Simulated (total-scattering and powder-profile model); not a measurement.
# A simulated diffractometer scan of Ca₃Ru₂O₇

Ca₃Ru₂O₇ in the orthorhombic space group Cmc2₁, a = 19.520 Å, b = 5.377 Å and c = 5.556 Å (computed by DFT). The scan is simulated, not measured: kinematic lines for Cu Kα₁ and Kα₂ radiation, an instrument's peak width, crystallites of 100 nm and a microstrain of 0.1 %, a background and counting noise; each point is the mean of four steps.

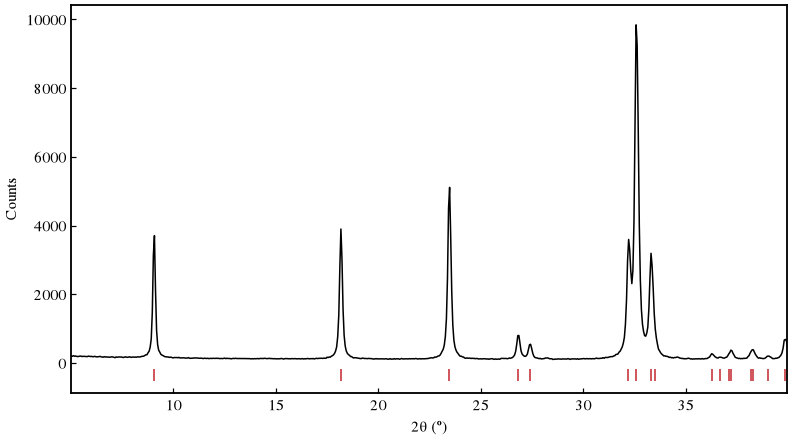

The ticks mark the lines that reach 0.4 % of the strongest; all nine that reach 3 % of the strongest form maxima of their own. The highest peak, at 32.59°, is (511) with d = 2.746 Å. Kα₂ sets a second peak of half the height beside each line, 0.09° higher for (020) at 33.3°, where a line is 0.17° wide, so that the two merge.
